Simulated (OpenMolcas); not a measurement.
Multiconfigurational calculation, with input and output: Rh⁴⁺

Rh⁴⁺. Computed at this level: state-averaged SS-CASPT2, IPEA shift 0.4, closed shells 4s 4p correlated, active space 5 electrons in the shell 4d, basis ANO-RCC-VDZ, DKH4 scalar Hamiltonian, spin-orbit coupling by RASSI with atomic mean-field integrals (OpenMolcas).

Input file:
```
&GATEWAY
Coord
1

Rh 0.0 0.0 0.0
Basis=ANO-RCC-VDZ
Group=XYZ
NoMove
AngMom=0.0 0.0 0.0
AMFI
&SEWARD
Relativistic=R04O02
&RASSCF
FileOrb=start.orb
Symmetry=1
Spin=6
nActEl=5 0 0
Inactive=9 9
Ras2=5 0
CIRoot=1 1 1
SDav=1
CIMx=300
Iter=120 100
PrWF=0.3
OrbListing=Nothing
MaxOrb=0
Atom
>>> COPY $Project.JobIph JOB001
&RASSCF
FileOrb=start.orb
Symmetry=1
Spin=4
nActEl=5 0 0
Inactive=9 9
Ras2=5 0
CIRoot=24 24 1
SDav=24
CIMx=300
Iter=120 100
PrWF=0.3
OrbListing=Nothing
MaxOrb=0
Atom
CIOnly
>>> COPY $Project.JobIph JOB002
&RASSCF
FileOrb=start.orb
Symmetry=1
Spin=2
nActEl=5 0 0
Inactive=9 9
Ras2=5 0
CIRoot=75 75 1
SDav=75
CIMx=300
Iter=120 100
PrWF=0.3
OrbListing=Nothing
MaxOrb=0
Atom
CIOnly
>>> COPY $Project.JobIph JOB003
&RASSI
NrOfJobIphs=3 1 24 67
1
1 2 3 4 5 6 7 8 9 10 11 12 13 14 15 16 17 18 19 20 21 22 23 24
1 2 3 4 5 6 7 8 9 10 11 12 13 14 15 16 17 18 19 20 21 22 23 24 25 26 27
28 29 30 31 32 33 34 35 36 37 38 39 40 41 42 43 44 45 46 47 48 49 50 51
52 53 54 55 56 57 58 59 60 61 62 63 64 65 66 67
IphNames
JOB001
JOB002
JOB003
EJob
SpinOrbit
DIPRint=1.0
SOCoupling=1000.0
Subsets=2
MEES
Property=10
'ANGMOM' 1 'ANGMOM' 2 'ANGMOM' 3 'MLTPL  1' 1 'MLTPL  1' 2 'MLTPL  1' 3
'AMFI' 1 'AMFI' 2 'AMFI' 3 'MLTPL  2' 6
SOProperty=3
'ANGMOM' 1 'ANGMOM' 2 'ANGMOM' 3
>>> COPY JOB001 $Project.JobIph
&CASPT2
Multistate=1 1
Frozen=8 6
IPEA=0.4
MaxIter=60
WThr=0.0 0.3 0.05
PrWF=0.5
NoMix
>>> COPY JOB002 $Project.JobIph
&CASPT2
Multistate=24 1 2 3 4 5 6 7 8 9 10 11 12 13 14 15 16 17 18 19 20 21 22
23 24
NoMult
Frozen=8 6
IPEA=0.4
MaxIter=60
WThr=0.0 0.3 0.05
PrWF=0.5
NoMix
>>> COPY JOB003 $Project.JobIph
&CASPT2
Multistate=67 1 2 3 4 5 6 7 8 9 10 11 12 13 14 15 16 17 18 19 20 21 22
23 24 25 26 27 28 29 30 31 32 33 34 35 36 37 38 39 40 41 42 43 44 45 46
47 48 49 50 51 52 53 54 55 56 57 58 59 60 61 62 63 64 65 66 67
NoMult
Frozen=8 6
IPEA=0.4
MaxIter=60
WThr=0.0 0.3 0.05
PrWF=0.5
NoMix
```

The file start.orb holds starting orbitals from an earlier step. A driver script formed the levels outside the program, from RASSI's spin-orbit matrix and the CASPT2 energies (for multi-state variants, the effective Hamiltonian), averaged over the components of each term or state. The log and the time are those of the CASPT2 step.

Hardware: 1 thread of Arm Neoverse V1, 24 GiB of memory available, shared host.

Run as:
```bash
OMP_NUM_THREADS=1 MOLCAS_MEM=2252 MOLCAS_PROJECT=a pymolcas a.inp > a.log  # once for each step of the input, in one work folder
```

The program's output (extracts):
```
--- CASPT2 ---
Orbital specifications:
      -----------------------

      Symmetry species                           1   2
                                                ag  au
      Frozen orbitals                            8   6
      Inactive orbitals                          1   3
      Active orbitals                            5   0
      Secondary orbitals                         7   6
      Deleted orbitals                           0   0
      Number of basis functions                 21  15
Type of calculation                        SS-CASPT2
      Fock operator                              state-specific
      IPEA shift                                 0.40
      Real shift                                 0.00
      Imaginary shift                            0.00
      The input orbitals will be transformed to quasi-canonical
Reference energy:       -4777.7503000828
      E2 (Non-variational):      -0.0672245723
      E2 (Variational):          -0.0672245706
      Total energy:           -4777.8175246535
      Residual norm:              0.0000000560
      Reference weight:           0.98838
      Contributions to the CASPT2 correlation energy
      Active & Virtual Only:         -0.0062640385
      One Inactive Excited:          -0.0185163826
      Two Inactive Excited:          -0.0424441511
::    CASPT2 Root  1     Total energy:  -4777.81752465
--- CASPT2 ---
Orbital specifications:
      -----------------------

      Symmetry species                           1   2
                                                ag  au
      Frozen orbitals                            8   6
      Inactive orbitals                          1   3
      Active orbitals                            5   0
      Secondary orbitals                         7   6
      Deleted orbitals                           0   0
      Number of basis functions                 21  15
Type of calculation                        SS-CASPT2
      Fock operator                              state-specific
      IPEA shift                                 0.40
      Real shift                                 0.00
      Imaginary shift                            0.00
      The input orbitals will be transformed to quasi-canonical
Reference energy:       -4777.6113723205
      E2 (Non-variational):      -0.0690436565
      E2 (Variational):          -0.0690436545
      Total energy:           -4777.6804159751
      Residual norm:              0.0000000675
      Reference weight:           0.98762
      Contributions to the CASPT2 correlation energy
      Active & Virtual Only:         -0.0079681914
      One Inactive Excited:          -0.0197838046
      Two Inactive Excited:          -0.0412916605
Reference energy:       -4777.6113723205
      E2 (Non-variational):      -0.0690955151
      E2 (Variational):          -0.0690955132
      Total energy:           -4777.6804678337
      Residual norm:              0.0000000618
      Reference weight:           0.98760
      Contributions to the CASPT2 correlation energy
      Active & Virtual Only:         -0.0079915034
      One Inactive Excited:          -0.0197923996
      Two Inactive Excited:          -0.0413116120
::    CASPT2 Root  1     Total energy:  -4777.68041598
::    CASPT2 Root  2     Total energy:  -4777.68046783
::    CASPT2 Root  3     Total energy:  -4777.68044911
::    CASPT2 Root  4     Total energy:  -4777.68039376
::    CASPT2 Root  5     Total energy:  -4777.68041345
::    CASPT2 Root  6     Total energy:  -4777.68040992
::    CASPT2 Root  7     Total energy:  -4777.68041732
::    CASPT2 Root  8     Total energy:  -4777.68040142
::    CASPT2 Root  9     Total energy:  -4777.68035969
::    CASPT2 Root 10     Total energy:  -4777.67646615
::    CASPT2 Root 11     Total energy:  -4777.67637205
::    CASPT2 Root 12     Total energy:  -4777.67639064
::    CASPT2 Root 13     Total energy:  -4777.65950087
::    CASPT2 Root 14     Total energy:  -4777.65942437
::    CASPT2 Root 15     Total energy:  -4777.65944961
::    CASPT2 Root 16     Total energy:  -4777.65953808
::    CASPT2 Root 17     Total energy:  -4777.65949930
::    CASPT2 Root 18     Total energy:  -4777.60343256
::    CASPT2 Root 19     Total energy:  -4777.60341486
::    CASPT2 Root 20     Total energy:  -4777.60349298
::    CASPT2 Root 21     Total energy:  -4777.60355533
::    CASPT2 Root 22     Total energy:  -4777.60364424
::    CASPT2 Root 23     Total energy:  -4777.60337440
::    CASPT2 Root 24     Total energy:  -4777.60342735
--- CASPT2 ---
Orbital specifications:
      -----------------------

      Symmetry species                           1   2
                                                ag  au
      Frozen orbitals                            8   6
      Inactive orbitals                          1   3
      Active orbitals                            5   0
      Secondary orbitals                         7   6
      Deleted orbitals                           0   0
      Number of basis functions                 21  15
Type of calculation                        SS-CASPT2
      Fock operator                              state-specific
      IPEA shift                                 0.40
      Real shift                                 0.00
      Imaginary shift                            0.00
      The input orbitals will be transformed to quasi-canonical
Reference energy:       -4777.5509590571
      E2 (Non-variational):      -0.0618865599
      E2 (Variational):          -0.0618865580
      Total energy:           -4777.6128456151
      Residual norm:              0.0000000563
      Reference weight:           0.98923
      Contributions to the CASPT2 correlation energy
      Active & Virtual Only:         -0.0080562653
      One Inactive Excited:          -0.0183637750
      Two Inactive Excited:          -0.0354665197
Reference energy:       -4777.5509590571
      E2 (Non-variational):      -0.0618934632
      E2 (Variational):          -0.0618934613
      Total energy:           -4777.6128525184
      Residual norm:              0.0000000570
      Reference weight:           0.98923
      Contributions to the CASPT2 correlation energy
      Active & Virtual Only:         -0.0080632251
      One Inactive Excited:          -0.0183678222
      Two Inactive Excited:          -0.0354624159
::    CASPT2 Root  1     Total energy:  -4777.61284562
::    CASPT2 Root  2     Total energy:  -4777.61285252
::    CASPT2 Root  3     Total energy:  -4777.61285278
::    CASPT2 Root  4     Total energy:  -4777.61296768
::    CASPT2 Root  5     Total energy:  -4777.61286892
::    CASPT2 Root  6     Total energy:  -4777.61304626
::    CASPT2 Root  7     Total energy:  -4777.61278417
::    CASPT2 Root  8     Total energy:  -4777.61285986
::    CASPT2 Root  9     Total energy:  -4777.61298315
::    CASPT2 Root 10     Total energy:  -4777.61286833
::    CASPT2 Root 11     Total energy:  -4777.61284824
::    CASPT2 Root 12     Total energy:  -4777.61292313
::    CASPT2 Root 13     Total energy:  -4777.61323119
::    CASPT2 Root 14     Total energy:  -4777.61440642
::    CASPT2 Root 15     Total energy:  -4777.61444695
::    CASPT2 Root 16     Total energy:  -4777.61441164
::    CASPT2 Root 17     Total energy:  -4777.61442810
::    CASPT2 Root 18     Total energy:  -4777.61447571
::    CASPT2 Root 19     Total energy:  -4777.60775049
::    CASPT2 Root 20     Total energy:  -4777.60777150
::    CASPT2 Root 21     Total energy:  -4777.60780570
::    CASPT2 Root 22     Total energy:  -4777.60766097
::    CASPT2 Root 23     Total energy:  -4777.60792960
::    CASPT2 Root 24     Total energy:  -4777.60773506
::    CASPT2 Root 25     Total energy:  -4777.60774785
::    CASPT2 Root 26     Total energy:  -4777.58241528
::    CASPT2 Root 27     Total energy:  -4777.58233357
::    CASPT2 Root 28     Total energy:  -4777.58253428
::    CASPT2 Root 29     Total energy:  -4777.58224055
::    CASPT2 Root 30     Total energy:  -4777.58245424
```

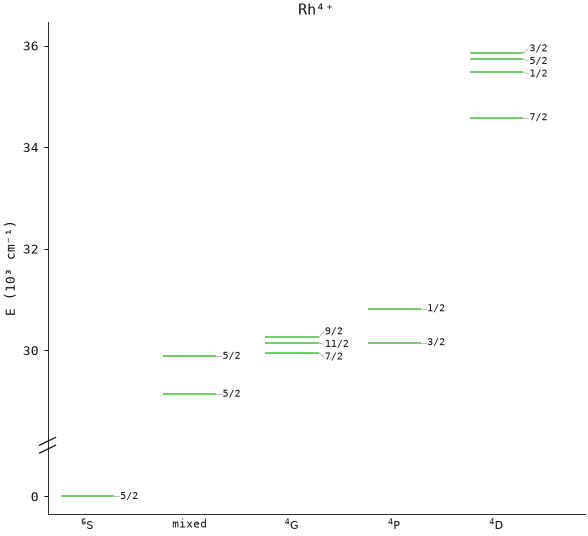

Fig. 1: Level diagram of Rh V (Rh⁴⁺). The lowest level is 4d⁵ ⁶S₅/₂. The first excited level, 4d⁵ J = 5/2 (even, mixed, level 2), lies at 29,100 cm⁻¹. All levels drawn have even parity, so no electric dipole line joins them. The leading LS term holds 83 % of a level on average, 99 % of the ground level. The ground level has g = 1.997. Spin-orbit coupling puts the ground level 436 cm⁻¹ below the lowest spin-free term.

| Configuration | Level | E (cm⁻¹) | Landé g |
| --- | --- | --- | --- |
| 4d⁵ | ⁶S₅/₂ | 0 | 1.997 |
| 4d⁵ | J = 5/2 (even, mixed) | 29,140 | 1.077 |
| 4d⁵ | J = 5/2 (even, mixed) | 29,890 | 1.046 |
| 4d⁵ | ⁴G₇/₂ | 29,950 | 0.995 |
| 4d⁵ | ⁴G₁₁/₂ | 30,150 | 1.270 |
| 4d⁵ | ⁴P₃/₂ | 30,150 | 1.623 |
| 4d⁵ | ⁴G₉/₂ | 30,260 | 1.172 |
| 4d⁵ | ⁴P₁/₂ | 30,820 | 2.458 |
| 4d⁵ | ⁴D₇/₂ | 34,580 | 1.414 |
| 4d⁵ | ⁴D₁/₂ | 35,480 | 0.205 |
| 4d⁵ | ⁴D₅/₂ | 35,740 | 1.401 |
| 4d⁵ | ⁴D₃/₂ | 35,850 | 1.288 |

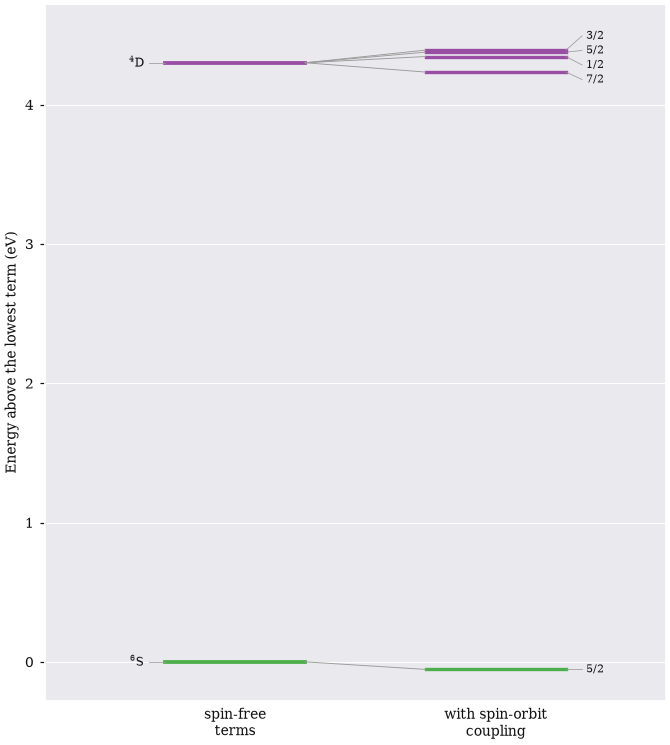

Fig. 2: Terms of Rh V (Rh⁴⁺) without and with spin-orbit coupling; numbers at the right are J. ⁶S (at 0) gives the one level J = 5/2; ⁴D (at 4.30 eV) splits over 0.158 eV into J = 7/2, 1/2, 5/2, 3/2 from the bottom up (irregular). The ground level lies 0.0540 eV below the lowest term.

Key numbers:

| quantity | value |
| --- | --- |
| outcome | converged |
| lowest level | 4d⁵ ⁶S₅/₂ |
| first excited level | 4d⁵ J = 5/2 (even, mixed, level 2), 29,139 cm⁻¹ |
| energy of the lowest spin-free term | −4777.81752 hartree |
| energy of the lowest spin-orbit level | −4777.81951 hartree |
| CASPT2 correlation energy | −0.0672 hartree |
| largest spread among components of a term | 98.1 cm⁻¹ |
| lowest reference weight | 0.981 |
| wall time | 6.5 s |

Notes:

The components of ²I, which symmetry makes degenerate, are split by 98 cm⁻¹ in CASPT2, and those of 7 more by over 50 cm⁻¹. This is an artefact; the levels of such states rest on averages and are uncertain by about as much. Limits: small basis contracted for the neutral atom, rough for a high charge; only configurations of the active space are included; levels of higher terms that fall inside the range are not drawn.
